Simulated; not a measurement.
**Charge state 0 of V_F-H in LiTaF6 (R-3)**

Aim: the structure, spin and electronic states of V_F-H in LiTaF6 (R-3) with charge 0. The model is a cell of 64 host atoms with 1 F taken out and 1 H put in.

Program: an electronic-structure code. Level of theory: plane-wave PAW DFT, PBEsol; relaxation and single points of a defect supercell. Results are calculated unless marked as measured.

## Step 1: The structure

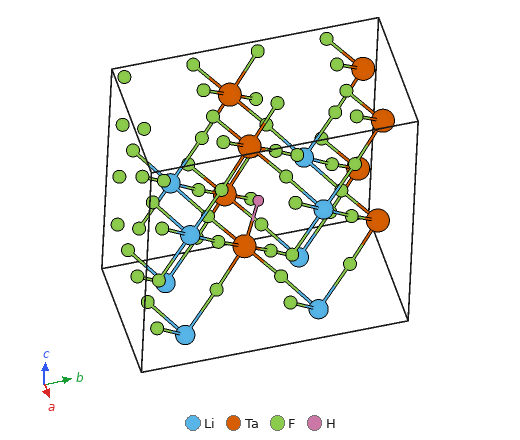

The starting structure, seen slightly off an axis (lithium blue, tantalum orange, fluorine green, hydrogen pink). Bonds to atoms that aren't drawn are left out. Some periodic images of atoms are drawn too.

The cell holds 64 atoms: 8 Li, 8 Ta, 47 F and 1 H. Cell: a = 11.134 Å, b = 11.134 Å, c = 11.134 Å, α = 60.0°, β = 60.0°, γ = 60.0°. It derives from LiTaF6 (space group R-3). Nearest the centre at fractional (0.377, 0.570, 0.675): H64 at 0.22 Å, Ta57 at 2.01 Å, Li25 at 2.09 Å, F13 at 2.48 Å, F45 at 2.49 Å, F27 at 2.63 Å, F31 at 2.63 Å, F19 at 3.03 Å.

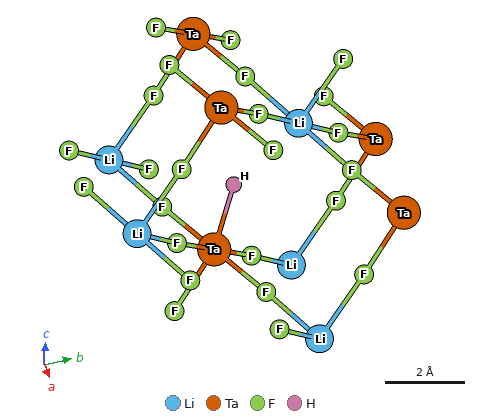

The atoms within 5 Å of the centre.

Screening for the image-charge correction: ε∞ = 2.05, ε0 = 6.02, computed on the host (DFPT, PBEsol).

The cell's shortest repeat is 11.1 Å.

The run is spin-polarised, with the moment locked to 2 μB.

## Step 2: Geometry, PBEsol

Each atom starts 0.05 Å or so off its site in a random direction. Forces are taken at the zone centre alone. The moment is locked at 2 μB to get this spin state; other moments, where tried, are runs of their own.

File q0_M2.relax/input.yaml:

```yaml
crystal:
  lattice:
    - [5.56337613, 3.21201674, 9.09339906]
    - [-5.56337613, 3.21201674, 9.09339906]
    - [0.0, -6.42403338, 9.0933991]
  atoms:
    - { symbol: Li, position: [0.25, 0.25, 0.25] }
    - { symbol: Ta, position: [0.0, 0.0, 0.0] }
    - { symbol: F, position: [0.37582038, 0.12111146, 0.38199156] }
    - { symbol: F, position: [0.12111146, 0.38199156, 0.37582038] }
    - { symbol: F, position: [0.38199156, 0.37582038, 0.12111146] }
    - { symbol: F, position: [0.12417962, 0.37888854, 0.11800844] }
    - { symbol: F, position: [0.37888854, 0.11800844, 0.12417962] }
    - { symbol: F, position: [0.11800844, 0.12417962, 0.37888854] }
    - { symbol: Li, position: [0.25, 0.25, 0.75] }
    - { symbol: Ta, position: [0.0, 0.0, 0.5] }
    - { symbol: F, position: [0.37582038, 0.12111146, 0.88199156] }
    - { symbol: F, position: [0.12111146, 0.38199156, 0.87582038] }
    - { symbol: F, position: [0.38199156, 0.37582038, 0.62111146] }
    - { symbol: F, position: [0.12417962, 0.37888854, 0.61800844] }
    - { symbol: F, position: [0.37888854, 0.11800844, 0.62417962] }
    - { symbol: F, position: [0.11800844, 0.12417962, 0.87888854] }
    - { symbol: Li, position: [0.25, 0.75, 0.25] }
    - { symbol: Ta, position: [0.0, 0.5, 0.0] }
    - { symbol: F, position: [0.37582038, 0.62111146, 0.38199156] }
    - { symbol: F, position: [0.12111146, 0.88199156, 0.37582038] }
    - { symbol: F, position: [0.38199156, 0.87582038, 0.12111146] }
    - { symbol: F, position: [0.12417962, 0.87888854, 0.11800844] }
    - { symbol: F, position: [0.37888854, 0.61800844, 0.12417962] }
    - { symbol: F, position: [0.11800844, 0.62417962, 0.37888854] }
    - { symbol: Li, position: [0.25, 0.75, 0.75] }
    - { symbol: Ta, position: [0.0, 0.5, 0.5] }
    - { symbol: F, position: [0.37582038, 0.62111146, 0.88199156] }
    - { symbol: F, position: [0.12111146, 0.88199156, 0.87582038] }
    - { symbol: F, position: [0.38199156, 0.87582038, 0.62111146] }
    - { symbol: F, position: [0.12417962, 0.87888854, 0.61800844] }
    - { symbol: F, position: [0.11800844, 0.62417962, 0.87888854] }
    - { symbol: Li, position: [0.75, 0.25, 0.25] }
    - { symbol: Ta, position: [0.5, 0.0, 0.0] }
    - { symbol: F, position: [0.87582038, 0.12111146, 0.38199156] }
    - { symbol: F, position: [0.62111146, 0.38199156, 0.37582038] }
    - { symbol: F, position: [0.88199156, 0.37582038, 0.12111146] }
    - { symbol: F, position: [0.62417962, 0.37888854, 0.11800844] }
    - { symbol: F, position: [0.87888854, 0.11800844, 0.12417962] }
    - { symbol: F, position: [0.61800844, 0.12417962, 0.37888854] }
    - { symbol: Li, position: [0.75, 0.25, 0.75] }
    - { symbol: Ta, position: [0.5, 0.0, 0.5] }
    - { symbol: F, position: [0.87582038, 0.12111146, 0.88199156] }
    - { symbol: F, position: [0.62111146, 0.38199156, 0.87582038] }
    - { symbol: F, position: [0.88199156, 0.37582038, 0.62111146] }
    - { symbol: F, position: [0.62417962, 0.37888854, 0.61800844] }
    - { symbol: F, position: [0.87888854, 0.11800844, 0.62417962] }
    - { symbol: F, position: [0.61800844, 0.12417962, 0.87888854] }
    - { symbol: Li, position: [0.75, 0.75, 0.25] }
    - { symbol: Ta, position: [0.5, 0.5, 0.0] }
    - { symbol: F, position: [0.87582038, 0.62111146, 0.38199156] }
    - { symbol: F, position: [0.62111146, 0.88199156, 0.37582038] }
    - { symbol: F, position: [0.88199156, 0.87582038, 0.12111146] }
    - { symbol: F, position: [0.62417962, 0.87888854, 0.11800844] }
    - { symbol: F, position: [0.87888854, 0.61800844, 0.12417962] }
    - { symbol: F, position: [0.61800844, 0.62417962, 0.37888854] }
    - { symbol: Li, position: [0.75, 0.75, 0.75] }
    - { symbol: Ta, position: [0.5, 0.5, 0.5] }
    - { symbol: F, position: [0.87582038, 0.62111146, 0.88199156] }
    - { symbol: F, position: [0.62111146, 0.88199156, 0.87582038] }
    - { symbol: F, position: [0.88199156, 0.87582038, 0.62111146] }
    - { symbol: F, position: [0.62417962, 0.87888854, 0.61800844] }
    - { symbol: F, position: [0.87888854, 0.61800844, 0.62417962] }
    - { symbol: F, position: [0.61800844, 0.62417962, 0.87888854] }
    - { symbol: H, position: [0.390924, 0.561797, 0.655721] }
  host:
    repeats: [2, 2, 2]
    atoms:
      - { symbol: Li, position: [0.5, 0.5, 0.5] }
      - { symbol: Ta, position: [0.0, 0.0, 0.0] }
      # ... 6 more atoms of the perfect host
basis:
  ecutwfc: 420
  xc_grid: 2
hamiltonian:
  xc: pbesol
kpoints:
  mp_grid: { grid: [1, 1, 1] }
magnetization:
  spin_polarized: true
  initial_magnetization: 2
  spin_locking: { lock_magnetization: hard }
scf:
  occupations: { method: fixed }
  max_iter: 80
output:
  forces: true
  charged_corrections:
    epsilon: 2.05
    static_epsilon: 6.02
    defect_position: [0.377305, 0.569513, 0.675165]
relax:
  f_tol: 0.02
  max_steps: 80
  random_displacement: { amplitude: 0.05, seed: 2475 }
checkpoint:
  write: "../q0_M2.relax.run"
  compress: false
  write_wavefunctions: true
  write_every: 100000
```

Launch:

```bash
> dft run input.yaml --threads 4 --pin off --max-ram 6594MiB --backend cpu --events-out ev --progress --plain --runs-dir out
```

Numbers of over 12 decimals in the logs are rounded to 6 here.

Output:

```text
[... repeated set-up lines and file paths are left out, and long positions are rounded to six places ...]
Engine: dft, aarch64-unknown-linux-gnu
Pseudopotentials: kind: paw
Pseudopotential: Li, paw, valence charge 3, recommended cutoff 420 eV (normal), Li.paw
Pseudopotential: Ta, paw, valence charge 13, recommended cutoff 420 eV (normal), Ta.paw
Pseudopotential: F, paw, valence charge 7, recommended cutoff 420 eV (normal), F.paw
Pseudopotential: H, paw, valence charge 1, recommended cutoff 420 eV (normal), H.paw
Functional definition: PBEsol
  exchange = pbesol_x
  correlation = pbesol_c
Crystal: 64 atoms, lattice volume = 974.976 Å³
Basis set: ecut = 420 eV, 19063 PW (Γ), exchange–correlation on 150×150×150 points (8 copies of the dense FFT grid, shifted against one another)
Bands: 294, of which v1, the nominal top of the filled ones, is band 229 counted from 1 (228 counted from 0)
Symmetry: 1 space group operations
k-points: 1
Non-local potential: Li, projectors of the file, l = 0: 3, l = 1: 2, l = 2: 1
Non-local potential: Ta, projectors of the file, l = 0: 3, l = 1: 2, l = 2: 2, l = 3: 1
Non-local potential: F, projectors of the file, l = 0: 2, l = 1: 2, l = 2: 1
Non-local potential: H, projectors of the file, l = 0: 2, l = 1: 1
PAW form: soft (Blöchl's): semilocal exchange-correlation on the pseudo side does not see the compensation charge
PAW frozen core: Ta, regenerated for the run's functional, and the local potential with it (the file was generated under x = pbe(κ = 0.804, μ = 0.219515), c = pbe(β = 0.066725))
PAW frozen core: F, regenerated for the run's functional, and the local potential with it (the file was generated under x = pbe(κ = 0.804, μ = 0.219515), c = pbe(β = 0.066725))
PAW one-centre angular grid: Li, 110 points (default); XC on 64 Gauss nodes
PAW one-centre angular grid: Ta, 590 points (default); XC on 64 Gauss nodes
PAW one-centre angular grid: F, 110 points (default); XC on 64 Gauss nodes
PAW one-centre angular grid: H, 110 points (default); XC on 64 Gauss nodes
Initial density: superposition of atomic densities (chi_scale 0.1, normalization cell, long waves kept (reshape's long-wave potential 0.28 eV rms))
Starting moments: Σ|m| = 2 μB on 64 of 64 sites
Initial wavefunctions: pseudopotential atomic-orbital guess
Functional: x = pbesol(κ = 0.804, μ = 0.123457), c = pbesol(β = 0.046)
SCF iter   1: F=—  HF=-117798.105410 eV  |F-HF|=—  |Δ(HF+E_count)|=         —  Δρ=3.93e-2 (↑3.93e-2 ↓3.92e-2)  dr2=9.01e1  dr2_m=5.53e-1  M=2.000 μB ∫|m|=2.156 μB  β_m=0.30  ethr=3.10e-3  ⟨swp⟩=4.0  Hψ=1768  notcnv=0  defer=124
preconditioner: auto → Resta (q_TF=auto, 2.405 Å⁻¹)  ε∞=3.6  [insulator: Δε(μ)=0.023 eV  Ē_g=14.446 eV  n_scr=258 (ndim 8)  ℏωp=23.1 eV  f_vac=0.200  ε∞_Penn≈3.6]
spin=Collinear: Resta preconditioning applied to the charge; magnetization (m = ρ↑ − ρ↓) channel mixes plain (no charge-response kernel on spin).
SCF iter   2: F=—  HF=-117782.005067 eV  |F-HF|=—  |Δ(HF+E_count)|=    1.61e1  Δρ=1.92e-2 (↑1.92e-2 ↓1.92e-2)  dr2=1.52e1  dr2_m=5.08e-1  M=2.000 μB ∫|m|=2.174 μB  β_m=0.37  ethr=3.10e-3  ⟨swp⟩=3.0  Hψ=1050  notcnv=0  defer=120
SCF iter   3: F=—  HF=-117779.188790 eV  |F-HF|=—  |Δ(HF+E_count)|=    2.82e0  Δρ=1.09e-2 (↑1.08e-2 ↓1.09e-2)  dr2=4.29e0  dr2_m=2.20e-1  M=2.000 μB ∫|m|=2.098 μB  β_m=0.48  ethr=3.10e-3  ⟨swp⟩=2.5  Hψ=648  notcnv=0  defer=116
SCF iter   4: F=—  HF=-117778.762093 eV  |F-HF|=—  |Δ(HF+E_count)|=   4.27e-1  Δρ=6.83e-3 (↑6.83e-3 ↓4.84e-3)  dr2=1.43e0  dr2_m=9.32e-2  M=2.000 μB ∫|m|=2.098 μB  β_m=0.51  ethr=9.36e-4  ⟨swp⟩=3.5  Hψ=1252  notcnv=0  defer=123
SCF iter   5: F=—  HF=-117778.669499 eV  |F-HF|=—  |Δ(HF+E_count)|=   9.26e-2  Δρ=4.51e-3 (↑4.51e-3 ↓2.18e-3)  dr2=3.90e-1  dr2_m=4.12e-2  M=2.000 μB ∫|m|=2.062 μB  β_m=0.76  ethr=3.12e-4  ⟨swp⟩=3.0  Hψ=1199  notcnv=0  defer=126
SCF iter   6: F=—  HF=-117778.754055 eV  |F-HF|=—  |Δ(HF+E_count)|=   8.46e-2  Δρ=3.14e-3 (↑3.14e-3 ↓1.89e-3)  dr2=1.99e-1  dr2_m=1.54e-2  M=2.000 μB ∫|m|=2.041 μB  β_m=0.73  ethr=8.52e-5  ⟨swp⟩=3.5  Hψ=1015  notcnv=0  defer=124
SCF iter   7: F=—  HF=-117778.764438 eV  |F-HF|=—  |Δ(HF+E_count)|=   1.04e-2  Δρ=1.83e-3 (↑1.83e-3 ↓9.27e-4)  dr2=5.98e-2  dr2_m=6.20e-3  M=2.000 μB ∫|m|=2.045 μB  β_m=0.70  ethr=4.34e-5  ⟨swp⟩=4.0  Hψ=916  notcnv=0  defer=126
SCF iter   8: F=—  HF=-117778.772414 eV  |F-HF|=—  |Δ(HF+E_count)|=   7.98e-3  Δρ=6.95e-4 (↑6.95e-4 ↓4.02e-4)  dr2=9.10e-3  dr2_m=7.26e-4  M=2.000 μB ∫|m|=2.042 μB  β_m=0.75  ethr=1.31e-5  ⟨swp⟩=5.0  Hψ=930  notcnv=0  defer=126
SCF iter   9: F=—  HF=-117778.778533 eV  |F-HF|=—  |Δ(HF+E_count)|=   6.12e-3  Δρ=4.00e-4 (↑4.00e-4 ↓2.36e-4)  dr2=4.43e-3  dr2_m=2.56e-4  M=2.000 μB ∫|m|=2.042 μB  β_m=0.67  ethr=1.99e-6  ⟨swp⟩=2.5  Hψ=1023  notcnv=0  defer=126
SCF iter  10: F=—  HF=-117778.778788 eV  |F-HF|=—  |Δ(HF+E_count)|=   2.54e-4  Δρ=1.35e-4 (↑1.35e-4 ↓6.99e-5)  dr2=2.87e-4  dr2_m=3.59e-5  M=2.000 μB ∫|m|=2.041 μB  β_m=0.72  ethr=9.68e-7  ⟨swp⟩=2.5  Hψ=858  notcnv=0  defer=126
SCF iter  11: F=—  HF=-117778.778985 eV  |F-HF|=—  |Δ(HF+E_count)|=   1.97e-4  Δρ=1.47e-4 (↑1.47e-4 ↓5.49e-5)  dr2=2.15e-4  dr2_m=4.27e-5  M=2.000 μB ∫|m|=2.041 μB  β_m=0.79  ethr=6.26e-8  ⟨swp⟩=2.0  Hψ=981  notcnv=0  defer=126
SCF iter  12: F=—  HF=-117778.779033 eV  |F-HF|=—  |Δ(HF+E_count)|=   4.83e-5  Δρ=4.20e-5 (↑3.87e-5 ↓4.20e-5)  dr2=6.33e-5  dr2_m=1.55e-6  M=2.000 μB ∫|m|=2.041 μB  β_m=0.74  ethr=4.68e-8  ⟨swp⟩=2.0  Hψ=920  notcnv=0  defer=126
SCF iter  13: F=—  HF=-117778.779043 eV  |F-HF|=—  |Δ(HF+E_count)|=   1.02e-5  Δρ=3.99e-5 (↑3.99e-5 ↓2.16e-5)  dr2=2.53e-5  dr2_m=2.52e-6  M=2.000 μB ∫|m|=2.041 μB  β_m=0.67  ethr=1.38e-8  ⟨swp⟩=2.0  Hψ=867  notcnv=0  defer=126
SCF iter  14: F=—  HF=-117778.779043 eV  |F-HF|=—  |Δ(HF+E_count)|=   5.40e-7  Δρ=1.25e-5 (↑1.25e-5 ↓6.67e-6)  dr2=3.19e-6  dr2_m=2.29e-7  M=2.000 μB ∫|m|=2.041 μB  β_m=0.71  ethr=2.18e-9  ⟨swp⟩=2.0  Hψ=1673  notcnv=0
SCF iter  15: F=-117778.779043 eV  HF=-117778.779043 eV  |F-HF|=4.37e-7  |Δ(HF+E_count)|=   3.91e-7  Δρ=6.85e-6 (↑6.85e-6 ↓4.94e-6)  dr2=1.02e-6  dr2_m=5.01e-8  M=2.000 μB ∫|m|=2.041 μB  ethr=6.97e-10  ⟨swp⟩=3.0  Hψ=1421  notcnv=0
SCF 1 converged in 15 iterations: F = -117778.779043 eV  dr2 = 1.02e-6
  greatest PAW one-centre occupation: 1.000 electrons in one spin orbital (limit 2), on the Ta atom at site 9 (counted from 0), in its partial waves of l = 0
relax step   1: F+E_penalty+E_count = -117778.77904272 eV  Δ(F+E_penalty+E_count) = +0.000e0 eV  max|allowed force component| = 3.294e0 eV/Å  Δτ_max = 0.0000 Å  (15 SCF iters, dr2 threshold 1.00e-5 eV, accepted)
[... the SCF cycles and remarks between the steps are left out from here to the last step ...]
relax step   2: F+E_penalty+E_count = -117779.98453299 eV  Δ(F+E_penalty+E_count) = -1.205e0 eV  max|allowed force component| = 1.034e0 eV/Å  Δτ_max = 0.1960 Å  (11 SCF iters, dr2 threshold 1.00e-4 eV, accepted)
relax step   3: F+E_penalty+E_count = -117780.31761958 eV  Δ(F+E_penalty+E_count) = -3.331e-1 eV  max|allowed force component| = 3.345e-1 eV/Å  Δτ_max = 0.1948 Å  (9 SCF iters, dr2 threshold 6.68e-5 eV, accepted)
relax step   4: F+E_penalty+E_count = -117780.41273143 eV  Δ(F+E_penalty+E_count) = -9.511e-2 eV  max|allowed force component| = 1.936e-1 eV/Å  Δτ_max = 0.1577 Å  (8 SCF iters, dr2 threshold 1.10e-5 eV, accepted)
relax step   5: F+E_penalty+E_count = -117780.46278362 eV  Δ(F+E_penalty+E_count) = -5.005e-2 eV  max|allowed force component| = 3.149e-1 eV/Å  Δτ_max = 0.1630 Å  (8 SCF iters, dr2 threshold 3.93e-6 eV, accepted)
relax step   6: F+E_penalty+E_count = -117780.48531057 eV  Δ(F+E_penalty+E_count) = -2.253e-2 eV  max|allowed force component| = 1.237e-1 eV/Å  Δτ_max = 0.0940 Å  (6 SCF iters, dr2 threshold 3.32e-5 eV, accepted)
relax step   7: F+E_penalty+E_count = -117780.51285840 eV  Δ(F+E_penalty+E_count) = -2.755e-2 eV  max|allowed force component| = 1.166e-1 eV/Å  Δτ_max = 0.1907 Å  (8 SCF iters, dr2 threshold 2.36e-6 eV, accepted)
relax step   8: F+E_penalty+E_count = -117780.52734730 eV  Δ(F+E_penalty+E_count) = -1.449e-2 eV  max|allowed force component| = 1.786e-1 eV/Å  Δτ_max = 0.1982 Å  (8 SCF iters, dr2 threshold 2.10e-6 eV, accepted)
relax step   9: F+E_penalty+E_count = -117780.53284522 eV  Δ(F+E_penalty+E_count) = -5.498e-3 eV  max|allowed force component| = 5.405e-2 eV/Å  Δτ_max = 0.0547 Å  (5 SCF iters, dr2 threshold 2.84e-5 eV, accepted)
relax step  10: F+E_penalty+E_count = -117780.53678362 eV  Δ(F+E_penalty+E_count) = -3.938e-3 eV  max|allowed force component| = 3.960e-2 eV/Å  Δτ_max = 0.0563 Å  (8 SCF iters, accepted)
relax step  11: F+E_penalty+E_count = -117780.53874893 eV  Δ(F+E_penalty+E_count) = -1.965e-3 eV  max|allowed force component| = 3.007e-2 eV/Å  Δτ_max = 0.0290 Å  (7 SCF iters, accepted)
relax step  12: F+E_penalty+E_count = -117780.54070814 eV  Δ(F+E_penalty+E_count) = -1.959e-3 eV  max|allowed force component| = 2.446e-2 eV/Å  Δτ_max = 0.0479 Å  (7 SCF iters, dr2 threshold 4.85e-7 eV, accepted)
relax step  13: F+E_penalty+E_count = -117780.54208149 eV  Δ(F+E_penalty+E_count) = -1.373e-3 eV  max|allowed force component| = 3.040e-2 eV/Å  Δτ_max = 0.0479 Å  (8 SCF iters, accepted)
relax step  14: F+E_penalty+E_count = -117780.54280405 eV  Δ(F+E_penalty+E_count) = -7.226e-4 eV  max|allowed force component| = 1.376e-2 eV/Å  Δτ_max = 0.0202 Å  (6 SCF iters, dr2 threshold 6.11e-7 eV, accepted)
iter 1 solved again at ethr=3.73e-11 eV; its pass at ethr=3.10e-3 eV (dr2=1.71e-7 eV) is discarded
SCF iter   1: F=—  HF=-117780.542804 eV  |F-HF|=—  |Δ(HF+E_count)|=         —  Δρ=2.54e-6 (↑2.22e-6 ↓2.54e-6)  dr2=1.71e-7  dr2_m=5.89e-9  M=2.000 μB ∫|m|=2.036 μB  β_m=0.30  ethr=3.73e-11  ⟨swp⟩=1.0  Hψ=1374  notcnv=0  defer=102
iter 2 did not close the SCF: its close was put off for a magnetic moment that had not settled (scf_convergence_deferred on its scf_iter line)
SCF iter   2: F=-117780.542804 eV  HF=-117780.542804 eV  |F-HF|=4.98e-8  |Δ(HF+E_count)|=   1.23e-8  Δρ=1.16e-6 (↑1.07e-6 ↓1.16e-6)  dr2=5.40e-8  dr2_m=2.64e-9  M=2.000 μB ∫|m|=2.036 μB  β_m=0.42  ethr=2.18e-11  ⟨swp⟩=1.5  Hψ=1374  notcnv=0
SCF iter   3: F=-117780.542804 eV  HF=-117780.542804 eV  |F-HF|=2.14e-8  |Δ(HF+E_count)|=   3.87e-8  Δρ=6.02e-7 (↑5.65e-7 ↓6.02e-7)  dr2=1.96e-8  dr2_m=6.96e-10  M=2.000 μB ∫|m|=2.036 μB  ethr=1.18e-11  ⟨swp⟩=2.0  Hψ=1360  notcnv=0
SCF 15 converged in 3 iterations: F = -117780.542804 eV  dr2 = 1.96e-8
relax step  15: F+E_penalty+E_count = -117780.54280413 eV  Δ(F+E_penalty+E_count) = -7.679e-8 eV  max|allowed force component| = 1.375e-2 eV/Å  Δτ_max = 0.0000 Å  (3 SCF iters, accepted)
NSCF: frozen V_eff on 1 k-points
the band table was solved once a step of the walk had ended and its energy, with any forces and stress, was formed, with the checks that follow a solve (2408 applications of the Hamiltonian). They found nothing against the state; [...]
SCF converged after 3 iterations
Magnetization: 2.0000 μB (230.0000 up, 228.0000 down)
Absolute magnetization: 2.0388 μB (∫|ρ↑−ρ↓|, with the PAW one-centre terms)
Spin contamination: 0.0028 ħ² per cell (⟨S²⟩ above its minimum at these occupations)
Per-site moments (μB) at R_I (Å): [(-4.1797664067192527e-7, 0.835199), (6.4999905219057605e-6, 0.783699), (-6.873764988712085e-5, 0.785719), [... 61 left out ...]
Free energy (F): -117780.542804 eV
Harris-Foulkes:  -117780.542804 eV  (|F-HF|=2.14e-8)
Internal energy: -117780.542804 eV  (E = F + TS)
E sigma→0 (E₀):  -117780.542804 eV
Fermi energy:    4.096168 (↑ 5.021857, ↓ -0.601281) eV
--- Per-component energies (eV) ---
  E_band       = -6004.176131
  E_kinetic    = 12739.548437
  E_local      = -47148.203149  (includes V_loc(G=0)·N_el)
  E_nonlocal   = 3338.350544
  E_hartree    = 17823.463768
  E_xc         = -5492.338199
  E_vxc        = -6472.691201  (∫ρ·V_xc dr)
  E_paw        = -75439.810566  (= ΣΔE_a)
  E_vpaw       = -4108.205627  (= ΣTr[D̂ρ^β])
  E_aug_tail   = 0.096007  (compensation charges beyond the density's cutoff)
  E_ewald      = -23605.353622
  E_core_change = 3.703976  (= ΣΔE_core)
  E_smearing   = -0.000000  (= −TS)
  E_closure    = 0.000000  (closes the sum)
  Σ components = -117780.542804   (vs F -117780.542804, Δ=0.00e0)
--- Forces (eV/Å), atoms counted from 1 ---
  atom   1  Li     0.00070574     0.00114054    -0.00169128
  atom   2  Ta     0.00762382     0.00230869    -0.01091758
  [... 10 atoms left out ...]
  atom  13  F     -0.00304867    -0.00759575    -0.00814156
  [... 5 atoms left out ...]
  atom  19  F      0.00039040    -0.00040751     0.00034397
  [... 5 atoms left out ...]
  atom  25  Li    -0.00206060     0.00132171     0.00084043
  [... 1 atom left out ...]
  atom  27  F      0.00103903    -0.00649273     0.01178274
  [... 1 atom left out ...]
  atom  29  F     -0.00062706    -0.00336325    -0.00285373
  [... 1 atom left out ...]
  atom  31  F      0.00033138     0.00192456     0.00017227
  [... 13 atoms left out ...]
  atom  45  F      0.00029781     0.00306461    -0.00092654
  [... 9 atoms left out ...]
  atom  55  F     -0.00287233    -0.00393866    -0.00013697
  [... 1 atom left out ...]
  atom  57  Ta     0.00662553     0.00495455     0.01358068
  [... 6 atoms left out ...]
  atom  64  H      0.00324269    -0.00013543    -0.00030312
  max |Σ_I F_I| component: 3.83e-5 eV/Å
--- Band table (eV) ---
  k-point 0 ↑: bands = ["-67.1967", "-67.1735", "-67.1706", "-67.1615", [... 286 left out ...] "12.2247", "12.2693", "12.2793", "12.5473"]
  k-point 0 ↓: bands = ["-67.1935", "-67.1735", "-67.1681", "-67.1540", [... 286 left out ...] "12.2410", "12.2821", "12.2909", "12.6897"]
--- Relaxed structure (15 steps of the walk, 15 accepted, 0 SCFs on fresh bases) ---
  F+E_penalty+E_count = -117780.54280413 eV   max|allowed force component| = 1.375e-2 eV/Å
  atoms:
    - { symbol: Li, position: [0.248420, 0.249794, 0.250282] }
    - { symbol: Ta, position: [-0.008279, 0.005525, 0.008005] }
    [... 10 atoms left out ...]
    - { symbol: F, position: [0.378347, 0.384669, 0.638490] }
    [... 5 atoms left out ...]
    - { symbol: F, position: [0.367593, 0.610743, 0.385401] }
    [... 5 atoms left out ...]
    - { symbol: Li, position: [0.228836, 0.772271, 0.761494] }
    [... 1 atom left out ...]
    - { symbol: F, position: [0.370681, 0.625859, 0.870509] }
    [... 1 atom left out ...]
    - { symbol: F, position: [0.381271, 0.877178, 0.618060] }
    [... 1 atom left out ...]
    - { symbol: F, position: [0.111301, 0.630957, 0.883437] }
    [... 13 atoms left out ...]
    - { symbol: F, position: [0.650966, 0.351162, 0.601760] }
    [... 9 atoms left out ...]
    - { symbol: F, position: [0.609168, 0.624538, 0.406306] }
    [... 1 atom left out ...]
    - { symbol: Ta, position: [0.512765, 0.485592, 0.487653] }
    [... 6 atoms left out ...]
    - { symbol: H, position: [0.475627, 0.520503, 0.677164] }
```

Elapsed: 2.9 min, on 4 threads of Arm Neoverse V2, shared host; peak memory 1.9 GiB.

(Continued in part 2 of 2.)

[Logs are printed without paths, hosts, clocks, repeated set-up lines and the standing remarks that a program may print on its own settings, such as how far it seeks lower states.]

[Hosts, paths, dates, database ids (printed as entryN), source tags and the programs' standing remarks are cut or masked in the printed files.]

[A defect's name tells the site on which it was built; relaxed atoms can leave that site.]

[For some hosts the program warned that the k-mesh of the response run may be too coarse for force constants and the static dielectric constant; such warnings are not shown here.]
